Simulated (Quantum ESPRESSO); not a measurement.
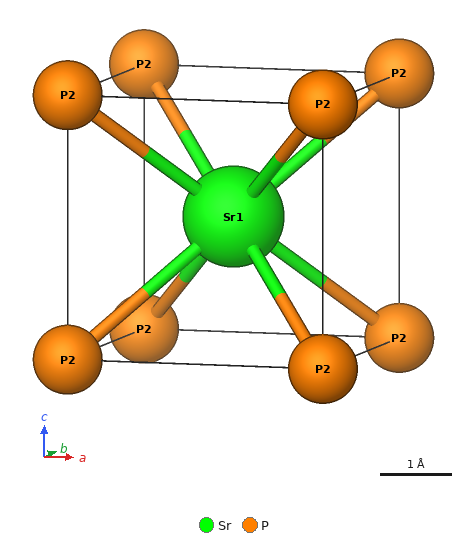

The input geometry (ball-and-stick view of the cell of the calculation, seen slightly off an axis; atoms are numbered from 1 in the order of the input). An atom can appear more than once, as a periodic image.

## Relaxation of cell and atoms, with input and output: SrP (part 1 of 4)

- system: SrP (Pm-3m, 2 atoms in the cell)
- method: Kohn-Sham DFT of a periodic cell, revPBE, PseudoDojo 0.4.1 SR PBE standard, no spin polarisation (Quantum ESPRESSO 7.5)

The structure was made by swapping elements on the sites of another compound; it need not be a known phase.

What the program printed
```
This program is part of the open-source Quantum ESPRESSO suite
     for quantum simulation of materials; please cite
         "P. Giannozzi et al., J. Phys.:Condens. Matter 21 395502 (2009);
         "P. Giannozzi et al., J. Phys.:Condens. Matter 29 465901 (2017);
         "P. Giannozzi et al., J. Chem. Phys. 152 154105 (2020);
          URL
     in publications or presentations arising from this work. More details at

     IMPORTANT: XC functional enforced from input :
     Exchange-correlation= REVPBE
                           (   1   4   4   4   0   0   0)
     Any further DFT definition will be discarded
     Please, verify this is what you really want

     Message from routine setup:
     using ibrav=0 with symmetry is DISCOURAGED, use correct ibrav instead

     G-vector sticks info
     --------------------
     sticks:   dense  smooth     PW     G-vecs:    dense   smooth      PW
     Sum        1109    1109    325                27825    27825    4385

     Using Slab Decomposition

     bravais-lattice index     =            0
     lattice parameter (alat)  =       7.1594  a.u.
     unit-cell volume          =     366.9620 (a.u.)^3
     number of atoms/cell      =            2
     number of atomic types    =            2
     number of electrons       =        15.00
     number of Kohn-Sham states=           13
     kinetic-energy cutoff     =      68.0000  Ry
     charge density cutoff     =     272.0000  Ry
     scf convergence threshold =      4.0E-10
     mixing beta               =       0.5000
     number of iterations used =            8  plain     mixing
     energy convergence thresh.=      1.0E-05
     force convergence thresh. =      4.0E-04
     press convergence thresh. =      3.0E-01
     Exchange-correlation= REVPBE
                           (   1   4   4   4   0   0   0)
     nstep                     =           40

     celldm(1)=   7.159352  celldm(2)=   0.000000  celldm(3)=   0.000000
     celldm(4)=   0.000000  celldm(5)=   0.000000  celldm(6)=   0.000000

     crystal axes: (cart. coord. in units of alat)
               a(1) = (   1.000000   0.000000   0.000000 )
               a(2) = (   0.000000   1.000000   0.000000 )
               a(3) = (   0.000000   0.000000   1.000000 )

     reciprocal axes: (cart. coord. in units 2 pi/alat)
               b(1) = (  1.000000  0.000000  0.000000 )
               b(2) = (  0.000000  1.000000  0.000000 )
               b(3) = (  0.000000  0.000000  1.000000 )

     PseudoPot. # 1 for Sr read from file:
     Sr.upf
     Pseudo is Norm-conserving + core correction, Zval = 10.0
     Generated using ONCVPSP code by D. R. Hamann
     Using radial grid of 1834 points,  6 beta functions with:
                l(1) =   0
                l(2) =   0
                l(3) =   1
                l(4) =   1
                l(5) =   2
                l(6) =   2

     PseudoPot. # 2 for P  read from file:
     P.upf
     Pseudo is Norm-conserving + core correction, Zval =  5.0
     Generated using ONCVPSP code by D. R. Hamann
     Using radial grid of 1298 points,  6 beta functions with:
                l(1) =   0
                l(2) =   0
                l(3) =   1
                l(4) =   1
                l(5) =   2
                l(6) =   2

     atomic species   valence    mass     pseudopotential
     Sr               10.00    87.62000     Sr( 1.00)
     P                 5.00    30.97380     P ( 1.00)

     48 Sym. Ops., with inversion, found

   Cartesian axes

     site n.     atom                  positions (alat units)
         1        Sr     tau(   1) = (   0.5000000   0.5000000   0.5000000  )
         2        P      tau(   2) = (   0.0000000   0.0000000   0.0000000  )

     number of k points=    20  Methfessel-Paxton smearing, width (Ry)=  0.0220
                       cart. coord. in units 2pi/alat
        k(    1) = (   0.0000000   0.0000000   0.0000000), wk =   0.0058309
        k(    2) = (   0.0000000   0.0000000   0.1428571), wk =   0.0349854
        k(    3) = (   0.0000000   0.0000000   0.2857143), wk =   0.0349854
        k(    4) = (   0.0000000   0.0000000   0.4285714), wk =   0.0349854
        k(    5) = (   0.0000000   0.1428571   0.1428571), wk =   0.0699708
        k(    6) = (   0.0000000   0.1428571   0.2857143), wk =   0.1399417
        k(    7) = (   0.0000000   0.1428571   0.4285714), wk =   0.1399417
        k(    8) = (   0.0000000   0.2857143   0.2857143), wk =   0.0699708
        k(    9) = (   0.0000000   0.2857143   0.4285714), wk =   0.1399417
        k(   10) = (   0.0000000   0.4285714   0.4285714), wk =   0.0699708
        k(   11) = (   0.1428571   0.1428571   0.1428571), wk =   0.0466472
        k(   12) = (   0.1428571   0.1428571   0.2857143), wk =   0.1399417
        k(   13) = (   0.1428571   0.1428571   0.4285714), wk =   0.1399417
        k(   14) = (   0.1428571   0.2857143   0.2857143), wk =   0.1399417
        k(   15) = (   0.1428571   0.2857143   0.4285714), wk =   0.2798834
        k(   16) = (   0.1428571   0.4285714   0.4285714), wk =   0.1399417
        k(   17) = (   0.2857143   0.2857143   0.2857143), wk =   0.0466472
        k(   18) = (   0.2857143   0.2857143   0.4285714), wk =   0.1399417
        k(   19) = (   0.2857143   0.4285714   0.4285714), wk =   0.1399417
        k(   20) = (   0.4285714   0.4285714   0.4285714), wk =   0.0466472

     Dense  grid:    27825 G-vectors     FFT dimensions: (  40,  40,  40)

     Initial potential from superposition of free atoms

     starting charge      14.9915, renormalised to      15.0000
     Starting wfcs are    9 randomized atomic wfcs +    4 random wfcs

     Self-consistent Calculation

     iteration #  1     ecut=    68.00 Ry     beta= 0.50
     Davidson diagonalization with overlap
     ethr =  1.00E-02,  avg # of iterations =  6.5

     Threshold (ethr) on eigenvalues was too large:
     Diagonalizing with lowered threshold

     Davidson diagonalization with overlap
     ethr =  2.68E-04,  avg # of iterations =  4.4

     total energy              =     -82.45230216 Ry
     estimated scf accuracy    <       0.03687844 Ry

     iteration #  2     ecut=    68.00 Ry     beta= 0.50
     Davidson diagonalization with overlap
     ethr =  2.46E-04,  avg # of iterations =  2.2

     total energy              =     -82.45991141 Ry
     estimated scf accuracy    <       0.00243748 Ry

     iteration #  3     ecut=    68.00 Ry     beta= 0.50
     Davidson diagonalization with overlap
     c_bands:  1 eigenvalues not converged
     ethr =  1.62E-05,  avg # of iterations =  6.9

     total energy              =     -82.46040958 Ry
     estimated scf accuracy    <       0.00059377 Ry

     iteration #  4     ecut=    68.00 Ry     beta= 0.50
     Davidson diagonalization with overlap
     ethr =  3.96E-06,  avg # of iterations =  3.6

     total energy              =     -82.46046355 Ry
     estimated scf accuracy    <       0.00002749 Ry

     iteration #  5     ecut=    68.00 Ry     beta= 0.50
     Davidson diagonalization with overlap
     ethr =  1.83E-07,  avg # of iterations =  2.5

     total energy              =     -82.46047246 Ry
     estimated scf accuracy    <       0.00000236 Ry

     iteration #  6     ecut=    68.00 Ry     beta= 0.50
     Davidson diagonalization with overlap
     ethr =  1.58E-08,  avg # of iterations =  2.0

     total energy              =     -82.46047270 Ry
     estimated scf accuracy    <       0.00000031 Ry

     iteration #  7     ecut=    68.00 Ry     beta= 0.50
     Davidson diagonalization with overlap
     ethr =  2.05E-09,  avg # of iterations =  2.5

     total energy              =     -82.46047282 Ry
     estimated scf accuracy    <       0.00000005 Ry

     iteration #  8     ecut=    68.00 Ry     beta= 0.50
     Davidson diagonalization with overlap
     ethr =  3.62E-10,  avg # of iterations =  2.2

     total energy              =     -82.46047283 Ry
     estimated scf accuracy    <          5.9E-10 Ry

     iteration #  9     ecut=    68.00 Ry     beta= 0.50
     Davidson diagonalization with overlap
     ethr =  3.95E-12,  avg # of iterations =  3.8

     End of self-consistent calculation

          k = 0.0000 0.0000 0.0000 (  3431 PWs)   bands (ev):

   -27.7238  -9.5822  -9.5822  -9.5822  -2.4146   7.7113   7.7113   7.7113
     8.9048   8.9048  10.8216  13.4281  13.4281

          k = 0.0000 0.0000 0.1429 (  3483 PWs)   bands (ev):

   -27.7194  -9.6604  -9.5752  -9.5752  -2.2548   6.4998   7.6378   7.6378
     9.0654   9.7474  11.6904  13.4898  13.4898

          k = 0.0000 0.0000 0.2857 (  3483 PWs)   bands (ev):

   -27.7095  -9.8294  -9.5592  -9.5592  -1.8618   4.9847   7.4703   7.4703
     9.5069  11.1273  13.0985  13.7771  13.7774

          k = 0.0000 0.0000 0.4286 (  3490 PWs)   bands (ev):

   -27.7015  -9.9588  -9.5464  -9.5464  -1.4937   4.0239   7.3347   7.3347
    10.0166  12.7918  13.4416  13.8323  14.0305

          k = 0.0000 0.1429 0.1429 (  3493 PWs)   bands (ev):

   -27.7150  -9.6618  -9.6405  -9.5683  -2.1153   6.3674   6.7823   7.6116
     9.5111  10.3493  11.8412  12.9489  13.8295

          k = 0.0000 0.1429 0.2857 (  3484 PWs)   bands (ev):

   -27.7052  -9.8165  -9.6293  -9.5527  -1.7762   5.1127   6.7693   7.5380
     9.9109  11.5040  12.2373  12.7653  14.4098

          k = 0.0000 0.1429 0.4286 (  3480 PWs)   bands (ev):

   -27.6973  -9.9421  -9.6132  -9.5402  -1.4660   4.2424   6.8305   7.4654
    10.1500  12.4577  13.0226  13.1465  13.9843

          k = 0.0000 0.2857 0.2857 (  3475 PWs)   bands (ev):

   -27.6956  -9.8001  -9.7690  -9.5381  -1.5757   5.2223   5.9276   7.6915
    10.1606  11.5915  12.0997  12.5508  13.7509

          k = 0.0000 0.2857 0.4286 (  3478 PWs)   bands (ev):

   -27.6878  -9.9041  -9.7591  -9.5263  -1.4036   4.7963   5.9901   7.8120
     9.8489  11.7751  12.0262  12.7938  13.3959

          k = 0.0000 0.4286 0.4286 (  3472 PWs)   bands (ev):

   -27.6802  -9.8757  -9.8698  -9.5151  -1.3533   5.3233   5.5044   8.1775
     9.1119  11.3973  11.5550  11.8292  14.7028

          k = 0.1429 0.1429 0.1429 (  3482 PWs)   bands (ev):

   -27.7107  -9.6614  -9.6326  -9.6326  -1.9920   6.4033   6.7588   6.7588
    10.3160  10.3160  12.3005  13.0872  13.0872

          k = 0.1429 0.1429 0.2857 (  3490 PWs)   bands (ev):

   -27.7010  -9.8042  -9.6278  -9.6150  -1.6944   5.2582   6.6896   6.9250
    10.3052  11.5595  12.1500  13.5018  13.5159

          k = 0.1429 0.1429 0.4286 (  3464 PWs)   bands (ev):

   -27.6931  -9.9264  -9.6111  -9.6007  -1.4259   4.4318   6.6185   7.2091
    10.3677  11.8191  12.3944  13.8376  14.0906

          k = 0.1429 0.2857 0.2857 (  3487 PWs)   bands (ev):

   -27.6914  -9.7883  -9.7595  -9.6033  -1.5009   5.4037   5.8534   6.9429
    10.4981  11.6313  12.3331  12.8903  13.1843

          k = 0.1429 0.2857 0.4286 (  3469 PWs)   bands (ev):

   -27.6837  -9.8909  -9.7498  -9.5893  -1.3329   4.8857   5.8773   7.1789
    10.1666  11.5379  11.8042  13.3246  14.0049

          k = 0.1429 0.4286 0.4286 (  3475 PWs)   bands (ev):

   -27.6761  -9.8643  -9.8589  -9.5764  -1.2549   5.2620   5.3799   7.2545
     9.5057  11.5905  11.6367  12.7177  14.7952

          k = 0.2857 0.2857 0.2857 (  3461 PWs)   bands (ev):

   -27.6820  -9.7698  -9.7379  -9.7379  -1.3211   5.6818   5.6818   5.9491
    11.2816  11.2816  11.4958  13.9826  14.0001

          k = 0.2857 0.2857 0.4286 (  3470 PWs)   bands (ev):

   -27.6744  -9.8609  -9.7359  -9.7204  -1.1618   5.0402   5.5410   6.2670
    10.7643  11.1715  11.7205  14.4614  14.6736

          k = 0.2857 0.4286 0.4286 (  3458 PWs)   bands (ev):

   -27.6669  -9.8385  -9.8342  -9.7108  -1.0091   5.0942   5.1122   5.9102
    10.5831  11.7699  11.8729  14.2887  14.9817

          k = 0.4286 0.4286 0.4286 (  3460 PWs)   bands (ev):

   -27.6595  -9.8188  -9.8143  -9.8143  -0.7786   4.9082   4.9082   5.1003
    11.7368  12.1337  12.1337  15.1232  15.1235

     the Fermi energy is     7.2670 ev

!    total energy              =     -82.46047283 Ry
     estimated scf accuracy    <          5.3E-11 Ry
     smearing contrib. (-TS)   =      -0.00028453 Ry
     internal energy E=F+TS    =     -82.46018829 Ry

     The total energy is F=E-TS. E is the sum of the following terms:
     one-electron contribution =     -12.04552604 Ry
     hartree contribution      =      11.18797534 Ry
     xc contribution           =     -20.86309140 Ry
     ewald contribution        =     -60.73954619 Ry

     convergence has been achieved in   9 iterations

     Forces acting on atoms (cartesian axes, Ry/au):

     atom    1 type  1   force =     0.00000000    0.00000000    0.00000000
     atom    2 type  2   force =     0.00000000    0.00000000    0.00000000

     Total force =     0.000000     Total SCF correction =     0.000000

     Computing stress (Cartesian axis) and pressure

          total   stress  (Ry/bohr**3)                   (kbar)     P=       -9.66
  -0.00006564   0.00000000   0.00000000           -9.66        0.00        0.00
   0.00000000  -0.00006564   0.00000000            0.00       -9.66        0.00
   0.00000000   0.00000000  -0.00006564            0.00        0.00       -9.66

     BFGS Geometry Optimization
     Energy error            =      1.2E-04 Ry
     Gradient error          =      0.0E+00 Ry/Bohr
     Cell gradient error     =      9.7E+00 kbar

     number of scf cycles    =   1
     number of bfgs steps    =   0

     enthalpy           new  =     -82.4604728286 Ry

     new trust radius        =       0.0062873079 bohr
     new conv_thr            =       0.0000000004 Ry

     new unit-cell volume =    365.15836 a.u.^3 (    54.11089 Ang^3 )
     density =      3.63937 g/cm^3

CELL_PARAMETERS (angstrom)
   3.782348580   0.000000000   0.000000000
   0.000000000   3.782348580   0.000000000
   0.000000000   0.000000000   3.782348580

ATOMIC_POSITIONS (angstrom)
Sr               1.8911742901        1.8911742901        1.8911742901
P                0.0000000000        0.0000000000        0.0000000000

     NEW-OLD atomic charge density approx. for the potential
     New effective cutoffs (rho, wfc):  272.78   68.22

     Self-consistent Calculation

     iteration #  1     ecut=    68.00 Ry     beta= 0.50
     Davidson diagonalization with overlap
     ethr =  1.00E-06,  avg # of iterations =  3.0

     Threshold (ethr) on eigenvalues was too large:
     Diagonalizing with lowered threshold

     Davidson diagonalization with overlap
     ethr =  5.61E-09,  avg # of iterations =  2.8

     total energy              =     -82.46057910 Ry
     estimated scf accuracy    <       0.00000090 Ry

     iteration #  2     ecut=    68.00 Ry     beta= 0.50
     Davidson diagonalization with overlap
     ethr =  5.97E-09,  avg # of iterations =  2.0

     total energy              =     -82.46057931 Ry
     estimated scf accuracy    <       0.00000004 Ry

     iteration #  3     ecut=    68.00 Ry     beta= 0.50
     Davidson diagonalization with overlap
     ethr =  2.87E-10,  avg # of iterations =  1.7

     total energy              =     -82.46057931 Ry
     estimated scf accuracy    <          9.3E-09 Ry

     iteration #  4     ecut=    68.00 Ry     beta= 0.50
     Davidson diagonalization with overlap
     ethr =  6.18E-11,  avg # of iterations =  1.9

     End of self-consistent calculation

          k = 0.0000 0.0000 0.0000 (  3431 PWs)   bands (ev):

   -27.6605  -9.5183  -9.5183  -9.5183  -2.3792   7.7667   7.7667   7.7667
     8.9473   8.9473  10.9118  13.4943  13.4943

          k = 0.0000 0.0000 0.1431 (  3483 PWs)   bands (ev):

   -27.6560  -9.5980  -9.5111  -9.5111  -2.2175   6.5489   7.6920   7.6920
     9.1088   9.7992  11.7798  13.5567  13.5567

          k = 0.0000 0.0000 0.2862 (  3483 PWs)   bands (ev):

   -27.6459  -9.7701  -9.4949  -9.4949  -1.8200   5.0273   7.5218   7.5218
     9.5528  11.1904  13.1873  13.8469  13.8470

          k = 0.0000 0.0000 0.4293 (  3490 PWs)   bands (ev):

   -27.6377  -9.9018  -9.4818  -9.4818  -1.4473   4.0610   7.3841   7.3841
    10.0662  12.8681  13.4915  13.9159  14.1021

          k = 0.0000 0.1431 0.1431 (  3493 PWs)   bands (ev):

   -27.6515  -9.5995  -9.5775  -9.5041  -2.0765   6.4168   6.8306   7.6651
     9.5588  10.4027  11.9238  13.0116  13.9048

          k = 0.0000 0.1431 0.2862 (  3484 PWs)   bands (ev):

   -27.6415  -9.7569  -9.5661  -9.4883  -1.7338   5.1556   6.8177   7.5898
     9.9606  11.5681  12.3079  12.8270  14.4863

          k = 0.0000 0.1431 0.4293 (  3480 PWs)   bands (ev):

   -27.6334  -9.8847  -9.5497  -9.4755  -1.4200   4.2807   6.8781   7.5156
    10.2014  12.5304  13.0861  13.2177  14.0575

          k = 0.0000 0.2862 0.2862 (  3475 PWs)   bands (ev):

   -27.6316  -9.7401  -9.7082  -9.4734  -1.5319   5.2649   5.9738   7.7439
    10.2138  11.6583  12.1572  12.6161  13.8216

          k = 0.0000 0.2862 0.4293 (  3478 PWs)   bands (ev):

   -27.6237  -9.8458  -9.6981  -9.4613  -1.3588   4.8377   6.0360   7.8646
     9.9023  11.8425  12.0835  12.8577  13.4671

          k = 0.0000 0.4293 0.4293 (  3472 PWs)   bands (ev):

   -27.6159  -9.8167  -9.8106  -9.4499  -1.3096   5.3675   5.5500   8.2331
     9.1635  11.4620  11.6095  11.8861  14.7798

          k = 0.1431 0.1431 0.1431 (  3482 PWs)   bands (ev):

   -27.6471  -9.5991  -9.5696  -9.5696  -1.9520   6.4543   6.8065   6.8065
    10.3687  10.3687  12.3862  13.1513  13.1513

          k = 0.1431 0.1431 0.2862 (  3490 PWs)   bands (ev):

   -27.6371  -9.7444  -9.5647  -9.5515  -1.6514   5.3018   6.7354   6.9761
    10.3573  11.6185  12.2199  13.5748  13.5834

          k = 0.1431 0.1431 0.4293 (  3464 PWs)   bands (ev):

   -27.6291  -9.8687  -9.5477  -9.5370  -1.3801   4.4712   6.6627   7.2616
    10.4206  11.8800  12.4625  13.9104  14.1605

          k = 0.1431 0.2862 0.2862 (  3487 PWs)   bands (ev):

   -27.6274  -9.7282  -9.6985  -9.5397  -1.4567   5.4471   5.8979   6.9923
    10.5529  11.6890  12.4009  12.9597  13.2520

          k = 0.1431 0.2862 0.4293 (  3469 PWs)   bands (ev):

   -27.6195  -9.8323  -9.6887  -9.5254  -1.2877   4.9270   5.9204   7.2304
    10.2214  11.5955  11.8653  13.3978  14.0791

          k = 0.1431 0.4293 0.4293 (  3475 PWs)   bands (ev):

   -27.6117  -9.8051  -9.7995  -9.5122  -1.2103   5.3045   5.4232   7.3052
     9.5595  11.6488  11.6939  12.7894  14.8732

          k = 0.2862 0.2862 0.2862 (  3461 PWs)   bands (ev):

   -27.6177  -9.7092  -9.6764  -9.6764  -1.2759   5.7228   5.7228   5.9986
    11.3400  11.3400  11.5551  14.0688  14.0741

          k = 0.2862 0.2862 0.4293 (  3470 PWs)   bands (ev):

   -27.6100  -9.8017  -9.6745  -9.6586  -1.1156   5.0806   5.5792   6.3158
    10.8215  11.2312  11.7809  14.5398  14.7546

          k = 0.2862 0.4293 0.4293 (  3458 PWs)   bands (ev):

   -27.6023  -9.7787  -9.7743  -9.6488  -0.9621   5.1324   5.1507   5.9537
    10.6425  11.8322  11.9355  14.3702  15.0620

          k = 0.4293 0.4293 0.4293 (  3460 PWs)   bands (ev):

   -27.5948  -9.7587  -9.7540  -9.7540  -0.7289   4.9433   4.9433   5.1383
    11.8022  12.2005  12.2005  15.2075  15.2078

     the Fermi energy is     7.3183 ev

!    total energy              =     -82.46057931 Ry
     estimated scf accuracy    <          3.5E-10 Ry
     smearing contrib. (-TS)   =      -0.00030438 Ry
     internal energy E=F+TS    =     -82.46027493 Ry

     The total energy is F=E-TS. E is the sum of the following terms:
     one-electron contribution =     -11.90284498 Ry
     hartree contribution      =      11.14921624 Ry
     xc contribution           =     -20.86725897 Ry
     ewald contribution        =     -60.83938721 Ry

     convergence has been achieved in   4 iterations

     Forces acting on atoms (cartesian axes, Ry/au):
```

Run time: the revPBE cell relaxation behind this (2 atoms in its input) needed 40 s on one thread of Intel Xeon Platinum 8488C (Sapphire Rapids). Command: `OMP_NUM_THREADS=1 pw.x -in pw.in > pw.out`. The host was shared with other jobs, which can slow a run.
